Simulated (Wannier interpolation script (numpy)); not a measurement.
# Anomalous Hall conductivity of Ni by two programs

Nickel (Ni), cubic, space group Fm3̄m (No. 225), with a = 3.524 Å. The same cell went through two programs with PBE and spin–orbit coupling: the unnamed code with norm-conserving potentials and a cutoff of 1070 eV, Quantum ESPRESSO with norm-conserving potentials and 1129 eV. Both sets of Wannier functions (7 × 7 × 7 k-points) were summed by one script, so the plot compares the states and their Wannier functions, not the sum. Counted along the magnetisation, which points along a face diagonal of the cube, with Fermi occupations at 300 K.

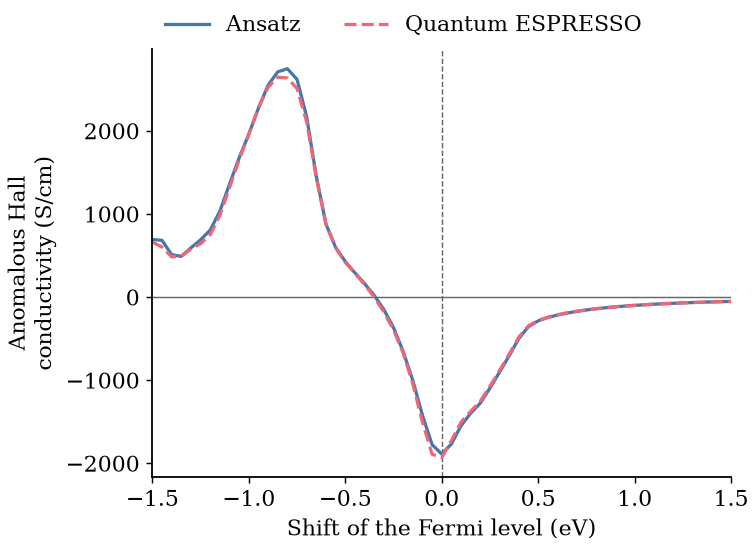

At the Fermi level the anomalous Hall conductivity is −1890 with the unnamed code and −1930 S/cm with Quantum ESPRESSO. Over the range shown the curves lie at most 116 S/cm apart, at −0.05 eV, or 4 % of the largest value. Impurity scattering (skew scattering, side jump) isn't included.

Unless a measurement is named, the values are calculated.

Measured cost of this study's runs, whether or not they are used above (PBE, spin-orbit, Ni, 1 atom), on shared hosts:

| program | run | k-mesh | cutoff | hardware | wall time |
| --- | --- | --- | --- | --- | --- |
| Wannier interpolation script | sums over meshes up to 126×126×126 | 7×7×7 | 1070 eV | 4 threads of Arm Neoverse N1 | 3.1 min |
| Quantum ESPRESSO's pw.x | SCF | 10×10×10 | 1129.3 eV | 4 MPI ranks of Arm Neoverse N1 | 80 s |
| Quantum ESPRESSO's pw.x | states at fixed density | 7×7×7 | 1129.3 eV | 4 MPI ranks of Arm Neoverse N1 | 2.6 min |
| Wannier interpolation script | sums over meshes up to 126×126×126 | 7×7×7 | 1129.3 eV | 4 threads of Arm Neoverse N1 | 2.6 min |

Each time is that of one step. Some steps read the files of earlier runs, which need not all be listed here.
